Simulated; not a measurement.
# Formation energy and levels of the self-interstitial Mg_i (6-fold void) in MgH2 (Pbcn), part 2 of 2

Wanted: the transition levels of a self-interstitial in MgH2 (Pbcn), from a cell of 96 host atoms with 1 Mg put in.

Place-levels on PBEsol runs: charge-transition levels and formation energies with image-charge correction and potential alignment at the atomic sites.

So far: The starting structure; Charge states; place-levels, PBEsol.

## Step 3: place-levels, PBEsol (continued)

The charge transition levels (eV, zero at the valence-band top of the host):

|  | conduction bottom | valence top |
| --- | --- | --- |
| Mg_i (6-fold void) | 3.40 | 0.00 |

|  | level | energy (eV) |
| --- | --- | --- |
| Mg_i (6-fold void) | (+2/0) | 2.90 |
| Mg_i (6-fold void) | (0/−1) | 3.66 |

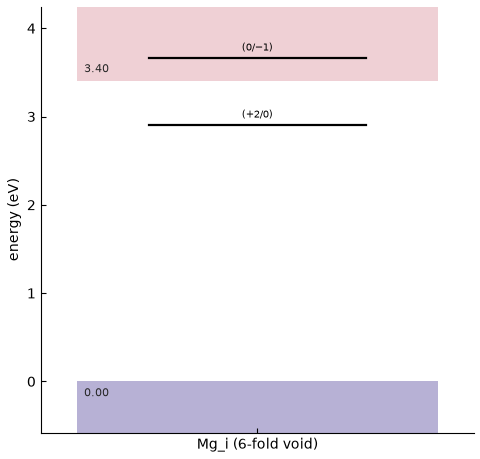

Charge transition levels. Shaded: valence and conduction bands.

## Step 4: The same at the relaxations' own k-points

The relaxations' own energies give the levels at their sampling, for comparison.

Input file levels.relax_mesh.yaml:

```yaml
host:
  run: host.relax.run
  levels_from: { run: edges.relax.run }
states: [qm1_M1.relax.run, q0.relax.run, qp1_M1.relax.run, qp2.relax.run]
chemical_potentials:
  Mg:
    energy: -1912.053531
    dataset: "<sha256 of the dataset>"
```

The run is started by

```bash
$ dft place-levels levels.relax_mesh.yaml -- --threads 4 --pin off --max-ram 7536MiB
```

Log:

```text
[...]
formation energy of charge +2: -2.870 eV with the Fermi level at the valence edge
formation energy of charge +1: +0.239 eV with the Fermi level at the valence edge
formation energy of charge 0: +2.951 eV with the Fermi level at the valence edge
formation energy of charge -1: +6.609 eV with the Fermi level at the valence edge
  edges by pbesol of host.levels_from (edges.relax.run), its mesh sampled to repeats of 26.86 Å (the valence edge +0.253 eV and the conduction edge -0.394 eV from those of the host's own run), gap 3.400 eV; the host is sampled to repeats of 13.27 Å
[... the lines on each state left out ...]
```

Run time: 0.19 s. Hardware: 4 threads of Arm Neoverse V1, shared host.

Levels between neighbouring charges, in eV above the valence top:

|  | gap (eV) | (+2/+1) | (+1/0) | (0/−1) |
| --- | --- | --- | --- | --- |
| one point at (¼, ¼, ¼) | 3.40 | 3.11 | 2.71 | 3.66 |
| a 2×2×2 shifted mesh | 3.40 | 3.15 | 2.65 | 3.66 |

Going from one point at (¼, ¼, ¼) to a 2×2×2 shifted mesh moves the levels that carry no band-filling term by up to 0.06 eV and formation energies against the elements by up to 0.04 eV; band-filling terms, which differ between samplings, are in these energies.

## Step 5: What a wrong or other choice does

In this try the input is made faulty on purpose, to show what that does.

A choice is tested by changing it alone.

levels.try0.yaml is levels.point.yaml with these lines changed:

```diff
-static_epsilon: [11.82, 11.4, 11.83]
+static_epsilon: [4.23, 4.33, 4.34]
```

The run is started by

```bash
$ dft place-levels levels.try0.yaml -- --threads 4 --pin off --max-ram 7536MiB
```

Log:

```text
[...]
formation energy of charge +2: -2.064 eV with the Fermi level at the valence edge
formation energy of charge +1: +0.482 eV with the Fermi level at the valence edge
formation energy of charge 0: +2.935 eV with the Fermi level at the valence edge
formation energy of charge -1: +6.597 eV with the Fermi level at the valence edge
vertical -1 to 0: no energy, since no alignment is typed
vertical +1 to 0: no energy, since no alignment is typed
vertical +2 to 0: no energy, since no alignment is typed
[...]
[... the lines on each state left out ...]
```

The job ended after 0.55 s (4 threads of Arm Neoverse V1, shared host).

The change: the electronic dielectric constant for relaxed ions.

Levels in eV above the valence top; the changed ones are not the defect's:

|  | gap (eV) | (+2/+1) | (+1/0) | (0/−1) |
| --- | --- | --- | --- | --- |
| changed | 3.40 | 2.55 | 2.45 | 3.66 |
| as set up | 3.40 | 3.15 | 2.65 | 3.66 |

The largest shift is 0.60 eV, band-filling terms included.

## Step 6: A changed set-up

A choice is tested by changing it alone.

levels.try1.yaml is levels.point.yaml with these lines changed:

```diff
-epsilon: [4.23, 4.33, 4.34]
-static_epsilon: [11.82, 11.4, 11.83]
+epsilon: 5.72
+static_epsilon: 15.54
```

The run is started by

```bash
$ dft place-levels levels.try1.yaml -- --threads 4 --pin off --max-ram 7536MiB
```

Log:

```text
[...]
formation energy of charge +2: -2.983 eV with the Fermi level at the valence edge
formation energy of charge +1: +0.252 eV with the Fermi level at the valence edge
formation energy of charge 0: +2.935 eV with the Fermi level at the valence edge
formation energy of charge -1: +6.597 eV with the Fermi level at the valence edge
vertical -1 to 0: no energy, since no alignment is typed
vertical +1 to 0: no energy, since no alignment is typed
vertical +2 to 0: no energy, since no alignment is typed
[...]
[... the lines on each state left out ...]
```

Run time: 0.56 s. Hardware: 4 threads of Arm Neoverse V1, shared host.

The change: single dielectric constants in place of the tensors, a third over their means.

Levels in eV above the valence top; the changed ones are not the defect's:

|  | gap (eV) | (+2/+1) | (+1/0) | (0/−1) |
| --- | --- | --- | --- | --- |
| changed | 3.40 | 3.24 | 2.68 | 3.66 |
| as set up | 3.40 | 3.15 | 2.65 | 3.66 |

The largest shift is 0.08 eV, band-filling terms included.

## Step 7: Summary of results

- gap of the host: 3.40 eV (PBEsol)
- level (plus 2/plus 1): 3.15 eV above the valence top, not a change between lowest states
- level (plus 1/0): 2.65 eV above the valence top, not a change between lowest states
- level (0/minus 1): 3.66 eV above the valence top, past the conduction bottom (3.96 eV above the valence top without the band-filling term)
- level (plus 2/0): 2.90 eV above the valence top
- lowest of the charges placed, just above the valence top (0.02 eV): +2
- lowest of the charges placed, just below the conduction bottom (0.02 eV): 0
- lowest formation energy at mid-gap of the charges run, elemental references: 0.53 eV

**Reading.** Of the charges placed (−1, 0, +1 and +2), the lowest changes at 2.90 eV (+2/0) above the valence top, in a gap of 3.40 eV. (+2/0) lies nearer to a band edge than the share of the finite-size correction in it (0.53 eV), and that correction holds for a localised charge alone. (+2/0) passes over charge +1, which lies 0.25 eV above the two there; a lower structure or spin state of it, if missed, would change that. Charges above +2 were not placed, so these runs say nothing of levels that involve them. States placed: +2 at 0 μB; +1 at 1 μB; 0 at 0 μB; −1 at 1 μB. Other spin states or structures, where not listed, weren't placed. The program finds carriers beyond a band edge of the host and adds a band-filling term at charge −1 (-0.30 eV); steps to such a charge show no bound level, and a defect level inside a band would be read the same way. Going from one point at (¼, ¼, ¼) to a 2×2×2 shifted mesh moves the levels that carry no band-filling term by up to 0.06 eV and formation energies against the elements by up to 0.04 eV; band-filling terms, which differ between samplings, are in these energies. The program doubts the alignment of potentials for at least one state, a sign that the cell is small. What this leaves open: the images are only 9.0 Å apart; PBEsol makes the gap too small and tends to spread out bound carriers.

[Logs are printed without paths, hosts, clocks, repeated set-up lines and the standing remarks that a program may print on its own settings, such as how far it seeks lower states.]

[Hosts, paths, dates, database ids (printed as entryN), source tags and the programs' standing remarks are cut or masked in the printed files.]

[Where a table of states has a column of steps, it counts the stored structures, which are thinned; the runs took as many ionic steps or more.]

[A defect's name tells the site on which it was built; relaxed atoms can leave that site.]

[For some hosts the program warned that the k-mesh of the response run may be too coarse for force constants and the static dielectric constant; such warnings are not shown here.]
